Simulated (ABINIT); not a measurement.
## Dielectric calculation of MgO$_{2}$ (part 1 of 3)

The run: dielectric calculation of MgO$_{2}$ (R-3m, 3 atoms in the cell). Method and program: Kohn-Sham DFT of a periodic cell, LDA, PseudoDojo NC SR LDA v0.4.1 standard, no spin polarisation (ABINIT 10.8.3).

The structure derives from a Materials Project entry.

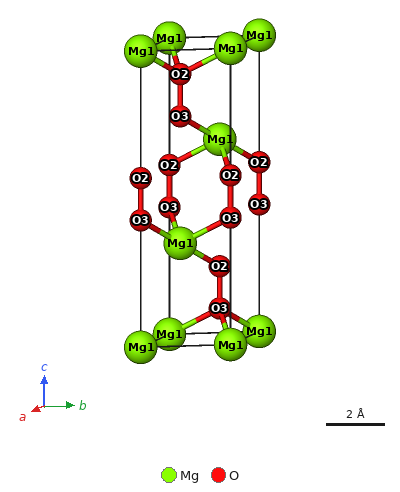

*The input geometry (ball-and-stick view of the cell 3 times as large as that of the calculation, set on its symmetry axes, seen slightly off an axis; atoms are numbered from 1 in the order of the input). An atom can appear more than once, as a periodic image.*

### Input file
```
# Datasets
ndtset 3

# Pseudopotentials
pp_dirpath "./"
pseudos "Mg.upf, O.upf"

# Structure
acell 7.4737570706 7.4737570706 7.4737570706
rprim
     0.4057609562     0.2342661973     0.8834463171
    -0.4057609562     0.2342661973     0.8834463171
     0.0000000000    -0.4685323946     0.8834463171
ntypat 2
znucl 12 8
natom 3
typat 1 2 2
xred
            0.0            0.0            0.0
   0.5712140000   0.5712140000   0.5712140000
   0.4287860000   0.4287860000   0.4287860000

# Plane-wave basis
ecut 40.0

# k points
ngkpt 6 6 6
nshiftk 1
shiftk 0.0 0.0 0.0

# Exchange and correlation
ixc 7

# Bands and occupations
nband 11
occopt 1

# SCF cycle
nstep 80
diemac 6.0

# Output
prteig 0
prtebands 0
prtwf 0
prtden 0
prtpot 0

# Dataset 1: ground state
kptopt1 1
tolvrs1 1.0e-15
prtwf1 1

# Dataset 2: derivatives of the wave functions by k
iscf2 -3
rfelfd2 2
rfdir2 1 1 1
getwfk2 1
kptopt2 2
nqpt2 1
qpt2 0.0 0.0 0.0
tolwfr2 1.0e-18
prtwf2 1

# Dataset 3: response at q = 0 to electric field
rfelfd3 3
rfdir3 1 1 1
getwfk3 1
getddk3 2
kptopt3 2
nqpt3 1
qpt3 0.0 0.0 0.0
tolvrs3 1.0e-8
```

### File mrgddb.in
```
merged_DDB
MgO2
2
runo_DS1_DDB
runo_DS3_DDB
```

### File anaddb.abi
```
ddb_filepath "merged_DDB"
output_file "anaddb.abo"
outdata_prefix "ana"
asr 1
chneut 1
dipdip 1
dieflag 2
enunit 0
```

Launch command:
```bash
mpirun --bind-to none -np 4 abinit run.abi > log 2>&1
mrgddb < mrgddb.in > mrgddb.log 2>&1
anaddb anaddb.abi > anaddb.log 2>&1
```

### What the program printed
```
.Version 10.8.3 of ABINIT
 DATASET    1 : space group R-3 m (#166); Bravais hR (rhombohedral)
================================================================================
 Values of the parameters that define the memory need for DATASET  1.
     intxc =       0    ionmov =       0      iscf =       7    lmnmax =       5
     lnmax =       5     mgfft =      45  mpssoang =       3    mqgrid =    3001
     natom =       3  nloc_mem =       1    nspden =       1   nspinor =       1
    nsppol =       1      nsym =      12    n1xccc =    2501    ntypat =       2
    occopt =       1   xclevel =       1
       mpw =        2557          nfft =       91125          nkpt =          32
================================================================================
================================================================================

 DATASET    2 : space group R-3 m (#166); Bravais hR (rhombohedral)
================================================================================
 Values of the parameters that define the memory need for DATASET  2 (RF).
     intxc =       0      iscf =      -3    lmnmax =       5     lnmax =       5
     mgfft =      45  mpssoang =       3    mqgrid =    3001     natom =       3
  nloc_mem =       1    nspden =       1   nspinor =       1    nsppol =       1
      nsym =      12    n1xccc =    2501    ntypat =       2    occopt =       1
   xclevel =       1
      nfft =       91125          nkpt =         112
================================================================================
================================================================================

 DATASET    3 : space group R-3 m (#166); Bravais hR (rhombohedral)
================================================================================
 Values of the parameters that define the memory need for DATASET  3 (RF).
     intxc =       0      iscf =       7    lmnmax =       5     lnmax =       5
     mgfft =      45  mpssoang =       3    mqgrid =    3001     natom =       3
  nloc_mem =       1    nspden =       1   nspinor =       1    nsppol =       1
      nsym =      12    n1xccc =    2501    ntypat =       2    occopt =       1
   xclevel =       1
      nfft =       91125          nkpt =         112
================================================================================
================================================================================

--------------------------------------------------------------------------------
------------- Echo of variables that govern the present computation ------------
--------------------------------------------------------------------------------
 -outvars: echo values of preprocessed input variables --------
            acell      7.4737570706E+00  7.4737570706E+00  7.4737570706E+00 Bohr
              amu      2.43050000E+01  1.59994000E+01
           diemac      6.00000000E+00
             ecut      4.00000000E+01 Hartree
           getddk1          0
           getddk2          0
           getddk3          2
           getwfk1          0
           getwfk2          1
           getwfk3          1
             iscf1          7
             iscf2         -3
             iscf3          7
                       outvar_i_n : Printing only first  50 k-points.
              ixc           7
           jdtset        1    2    3
                       outvar_i_n : Printing only first  50 k-points.
           kptopt1          1
           kptopt2          2
           kptopt3          2
         kptrlatt        6    0    0      0    6    0      0    0    6
          kptrlen      3.63907058E+01
            natom           3
            nband1         11
            nband2         11
            nband3         11
           ndtset           3
            ngfft          45      45      45
             nkpt1         32
             nkpt2        112
             nkpt3        112
             nqpt1          0
             nqpt2          1
             nqpt3          1
            nstep          80
             nsym          12
           ntypat           2
        optdriver1          0
        optdriver2          1
        optdriver3          1
           prtden           0
        prtebands           0
           prteig           0
            prtwf1          1
            prtwf2          1
            prtwf3          0
           rfelfd1          0
           rfelfd2          2
           rfelfd3          3
            rprim      4.0576095620E-01  2.3426619730E-01  8.8344631710E-01
                      -4.0576095620E-01  2.3426619730E-01  8.8344631710E-01
                       0.0000000000E+00 -4.6853239460E-01  8.8344631710E-01
          spgroup         166
           tolvrs1     1.00000000E-15
           tolvrs2     0.00000000E+00
           tolvrs3     1.00000000E-08
           tolwfr1     0.00000000E+00
           tolwfr2     1.00000000E-18
           tolwfr3     0.00000000E+00
            typat      1  2  2
                       outvars : Printing only first  50 k-points.
           xangst      0.0000000000E+00  0.0000000000E+00  0.0000000000E+00
                       3.6765577441E-18  4.4940232685E-17  5.9874289432E+00
                       1.4913381891E-19  1.3610805646E-17  4.4945076746E+00
            xcart      0.0000000000E+00  0.0000000000E+00  0.0000000000E+00
                       6.9476872225E-18  8.4924731809E-17  1.1314600901E+01
                       2.8182207384E-19  2.5720695023E-17  8.4933885758E+00
             xred      0.0000000000E+00  0.0000000000E+00  0.0000000000E+00
                       5.7121400000E-01  5.7121400000E-01  5.7121400000E-01
                       4.2878600000E-01  4.2878600000E-01  4.2878600000E-01
            znucl       12.00000    8.00000

================================================================================

 chkinp: Checking input parameters for consistency, jdtset=   1.

 chkinp: Checking input parameters for consistency, jdtset=   2.

 chkinp: Checking input parameters for consistency, jdtset=   3.

================================================================================
== DATASET  1 ==================================================================

--- !DatasetInfo
iteration_state: {dtset: 1, }
dimensions: {natom: 3, nkpt: 32, mband: 11, nsppol: 1, nspinor: 1, nspden: 1, mpw: 2557, }
cutoff_energies: {ecut:  40.0, pawecutdg:  -1.0, }
electrons: {nelect:   2.20000000E+01, charge:   0.00000000E+00, occopt:   1.00000000E+00, tsmear:   1.00000000E-02, }
meta: {optdriver: 0, ionmov: 0, optcell: 0, iscf: 7, paral_kgb: 0, }
...

 Exchange-correlation functional for the present dataset will be:
  LDA: Perdew-Wang 92 LSD fit to Ceperley-Alder data - ixc=7
  J.P.Perdew and Y.Wang, PRB 45, 13244 (1992)

 Real(R)+Recip(G) space primitive vectors, cartesian coordinates (Bohr,Bohr^-1):
 R(1)=  3.0325588  1.7508486  6.6026632  G(1)=  0.1648773  0.0951919  0.0504847
 R(2)= -3.0325588  1.7508486  6.6026632  G(2)= -0.1648773  0.0951919  0.0504847
 R(3)=  0.0000000 -3.5016973  6.6026632  G(3)=  0.0000000 -0.1903839  0.0504847
 Unit cell volume ucvol=  2.1034308E+02 bohr^3
 Angles (23,13,12)=  4.78776427E+01  4.78776427E+01  4.78776427E+01 degrees

 getcut: wavevector=  0.0000  0.0000  0.0000  ngfft=  45  45  45
         ecut(hartree)=     40.000   => boxcut(ratio)=   2.06818

--- Pseudopotential description ------------------------------------------------
- pspini: atom type   1  psp file is ./Mg.upf
  12.00000  10.00000  180309                  znucl, zion, pspdat
12 -1012 1 -1 1510                            pspcod,pspxc,lmax,lloc,mmax
     nproj     2     2     0

- pspini: atom type   2  psp file is ./O.upf
   8.00000   6.00000  201201                  znucl, zion, pspdat
12 -1012 2 -1 926                             pspcod,pspxc,lmax,lloc,mmax
     nproj     2     2     1

   4.79305132E+02                                ecore*ucvol(ha*bohr**3)
--------------------------------------------------------------------------------

================================================================================

--- !BeginCycle
iteration_state: {dtset: 1, }
solver: {iscf: 7, nstep: 80, nline: 4, wfoptalg: 0, }
tolerances: {tolvrs: 1.00E-15, }
...

     iter   Etot(hartree)      deltaE(h)  residm     vres2
 ETOT  1  -92.151991727055    -9.215E+01 2.344E-01 2.532E+02
 ETOT  2  -92.298097921658    -1.461E-01 3.529E-03 1.185E+02
 ETOT  3  -92.317178614833    -1.908E-02 1.017E-03 7.927E+00
 ETOT  4  -92.318177430288    -9.988E-04 1.042E-04 8.000E-02
 ETOT  5  -92.318205800885    -2.837E-05 2.089E-05 7.835E-04
 ETOT  6  -92.318207960167    -2.159E-06 3.509E-06 7.219E-05
 ETOT  7  -92.318208298363    -3.382E-07 1.116E-06 3.579E-06
 ETOT  8  -92.318208356247    -5.788E-08 1.673E-07 6.762E-07
 ETOT  9  -92.318208367186    -1.094E-08 6.402E-08 9.506E-09
 ETOT 10  -92.318208369337    -2.151E-09 9.526E-09 3.336E-08
 ETOT 11  -92.318208369781    -4.442E-10 3.715E-09 3.431E-10
 ETOT 12  -92.318208369872    -9.092E-11 5.497E-10 1.139E-09
 ETOT 13  -92.318208369890    -1.779E-11 2.166E-10 6.177E-11
 ETOT 14  -92.318208369895    -5.514E-12 3.190E-11 1.809E-11
 ETOT 15  -92.318208369897    -2.004E-12 1.264E-11 1.687E-12
 ETOT 16  -92.318208369897     5.400E-13 1.856E-12 2.031E-14
 ETOT 17  -92.318208369898    -1.208E-12 7.378E-13 9.723E-14
 ETOT 18  -92.318208369896     1.648E-12 1.081E-13 4.702E-15
 ETOT 19  -92.318208369897    -5.826E-13 4.306E-14 1.356E-14
 ETOT 20  -92.318208369897     4.263E-13 6.301E-15 3.059E-15
 ETOT 21  -92.318208369898    -1.691E-12 2.513E-15 2.195E-15
 ETOT 22  -92.318208369896     2.160E-12 3.676E-16 6.807E-16

 At SCF step   22       vres2   =  6.81E-16 < tolvrs=  1.00E-15 =>converged.

 Cartesian components of stress tensor (hartree/bohr^3)
  sigma(1 1)=  2.97794171E-04  sigma(3 2)=  0.00000000E+00
  sigma(2 2)=  2.97794169E-04  sigma(3 1)=  0.00000000E+00
  sigma(3 3)=  4.52689355E-04  sigma(2 1)=  0.00000000E+00

--- !ResultsGS
iteration_state: {dtset: 1, }
comment   : Summary of ground state results
lattice_vectors:
- [  3.0325588,   1.7508486,   6.6026632, ]
- [ -3.0325588,   1.7508486,   6.6026632, ]
- [  0.0000000,  -3.5016973,   6.6026632, ]
lattice_lengths: [   7.47376,    7.47376,    7.47376, ]
lattice_angles: [ 47.878,  47.878,  47.878, ] # degrees, (23, 13, 12)
lattice_volume:   2.1034308E+02
convergence: {deltae:  2.160E-12, res2:  6.807E-16, residm:  3.676E-16, diffor: null, }
etotal    :  -9.23182084E+01
entropy   :   0.00000000E+00
fermie    :   1.16848195E-01
cartesian_stress_tensor: # hartree/bohr^3
- [  2.97794171E-04,   0.00000000E+00,   0.00000000E+00, ]
- [  0.00000000E+00,   2.97794169E-04,   0.00000000E+00, ]
- [  0.00000000E+00,   0.00000000E+00,   4.52689355E-04, ]
pressure_GPa:  -1.0280E+01
xred      :
- [  0.0000E+00,   0.0000E+00,   0.0000E+00, Mg]
- [  5.7121E-01,   5.7121E-01,   5.7121E-01,  O]
- [  4.2879E-01,   4.2879E-01,   4.2879E-01,  O]
cartesian_forces: # hartree/bohr
- [ -0.00000000E+00,  -0.00000000E+00,  -0.00000000E+00, ]
- [  2.69486541E-18,  -1.30072957E-18,  -8.26424252E-03, ]
- [ -2.69486541E-18,   1.30072957E-18,   8.26424252E-03, ]
force_length_stats: {min:   0.00000000E+00, max:   8.26424252E-03, mean:   5.50949501E-03, }
...

 Integrated electronic density in atomic spheres:
 ------------------------------------------------
 Atom  Sphere_radius  Integrated_density
    1        2.00000          8.37273813
    2        2.00000          6.27525878
    3        2.00000          6.27525878
================================================================================

 ----iterations are completed or convergence reached----

 Mean square residual over all n,k,spin=   11.453E-19; max=  36.755E-17
 reduced coordinates (array xred) for    3 atoms
       0.000000000000      0.000000000000      0.000000000000
       0.571214000000      0.571214000000      0.571214000000
       0.428786000000      0.428786000000      0.428786000000
 rms dE/dt=  4.4553E-02; max dE/dt=  5.4566E-02; dE/dt below (all hartree)
    1       0.000000000000      0.000000000000      0.000000000000
    2       0.054566009633      0.054566009633      0.054566009633
    3      -0.054566009633     -0.054566009633     -0.054566009633

 cartesian coordinates (angstrom) at end:
    1      0.00000000000000     0.00000000000000     0.00000000000000
    2      0.00000000000000     0.00000000000000     5.98742894319966
    3      0.00000000000000     0.00000000000000     4.49450767459973

 cartesian forces (hartree/bohr) at end:
    1     -0.00000000000000    -0.00000000000000    -0.00000000000000
    2      0.00000000000000    -0.00000000000000    -0.00826424252156
    3     -0.00000000000000     0.00000000000000     0.00826424252156
 frms,max,avg= 3.8958013E-03 8.2642425E-03   0.000E+00  0.000E+00  0.000E+00 h/b

 cartesian forces (eV/Angstrom) at end:
    1     -0.00000000000000    -0.00000000000000    -0.00000000000000
    2      0.00000000000000    -0.00000000000000    -0.42496443687245
    3     -0.00000000000000     0.00000000000000     0.42496443687245
 frms,max,avg= 2.0033016E-01 4.2496444E-01   0.000E+00  0.000E+00  0.000E+00 e/A
 length scales=  7.473757070600  7.473757070600  7.473757070600 bohr
              =  3.954941918904  3.954941918904  3.954941918904 angstroms
 Fermi (or HOMO) energy (hartree) =   0.11685   Average Vxc (hartree)=  -0.40576
 Eigenvalues (hartree) for nkpt=  32  k points:
 kpt#   1, nband= 11, wtk=  0.00463, kpt=  0.0000  0.0000  0.0000 (reduced coord)
  -2.55580   -1.35947   -1.35845   -1.35845   -0.65638   -0.40419   -0.16899   -0.00504
  -0.00504    0.08739    0.08739
 prteigrs : prtvol=0 or 1, do not print more k-points.

--- !EnergyTerms
iteration_state     : {dtset: 1, }
comment             : Components of total free energy in Hartree
kinetic             :  5.58020133563894E+01
hartree             :  2.75982686017513E+01
xc                  : -1.59224084359814E+01
Ewald energy        : -5.49527945764114E+01
psp_core            :  2.27868266739246E+00
local_psp           : -8.37313424619853E+01
non_local_psp       : -2.33906275210511E+01
total_energy        : -9.23182083698960E+01
total_energy_eV     : -2.51210642549020E+03
band_energy         : -1.55271912465404E+01
...

 Cartesian components of stress tensor (hartree/bohr^3)
  sigma(1 1)=  2.97794171E-04  sigma(3 2)=  0.00000000E+00
  sigma(2 2)=  2.97794169E-04  sigma(3 1)=  0.00000000E+00
  sigma(3 3)=  4.52689355E-04  sigma(2 1)=  0.00000000E+00

-Cartesian components of stress tensor (GPa)         [Pressure= -1.0280E+01 GPa]
- sigma(1 1)=  8.76140698E+00  sigma(3 2)=  0.00000000E+00
- sigma(2 2)=  8.76140695E+00  sigma(3 1)=  0.00000000E+00
- sigma(3 3)=  1.33185807E+01  sigma(2 1)=  0.00000000E+00

================================================================================
== DATASET  2 ==================================================================

--- !DatasetInfo
iteration_state: {dtset: 2, }
dimensions: {natom: 3, nkpt: 112, mband: 11, nsppol: 1, nspinor: 1, nspden: 1, mpw: 2557, }
cutoff_energies: {ecut:  40.0, pawecutdg:  -1.0, }
electrons: {nelect:   2.20000000E+01, charge:   0.00000000E+00, occopt:   1.00000000E+00, tsmear:   1.00000000E-02, }
meta: {optdriver: 1, rfelfd: 2, }
...

 mkfilename : getwfk/=0, take file _WFK from output of DATASET   1.

 Exchange-correlation functional for the present dataset will be:
  LDA: Perdew-Wang 92 LSD fit to Ceperley-Alder data - ixc=7
  J.P.Perdew and Y.Wang, PRB 45, 13244 (1992)

 Real(R)+Recip(G) space primitive vectors, cartesian coordinates (Bohr,Bohr^-1):
 R(1)=  3.0325588  1.7508486  6.6026632  G(1)=  0.1648773  0.0951919  0.0504847
 R(2)= -3.0325588  1.7508486  6.6026632  G(2)= -0.1648773  0.0951919  0.0504847
 R(3)=  0.0000000 -3.5016973  6.6026632  G(3)=  0.0000000 -0.1903839  0.0504847
 Unit cell volume ucvol=  2.1034308E+02 bohr^3
 Angles (23,13,12)=  4.78776427E+01  4.78776427E+01  4.78776427E+01 degrees
 setup1 : take into account q-point for computing boxcut.

 getcut: wavevector=  0.0000  0.0000  0.0000  ngfft=  45  45  45
         ecut(hartree)=     40.000   => boxcut(ratio)=   2.06818
--------------------------------------------------------------------------------

 ==>  initialize data related to q vector <==

 The list of irreducible perturbations for this q vector is:
    1)    idir= 1    ipert=   4
    2)    idir= 2    ipert=   4
    3)    idir= 3    ipert=   4

================================================================================
```

Time and hardware: the ABINIT run behind this (3 atoms in its input) took 4.6 min (wall time) on 4 MPI ranks of Intel Xeon Platinum 8175M (Skylake/Cascade Lake). The host was shared, so the time is rough.
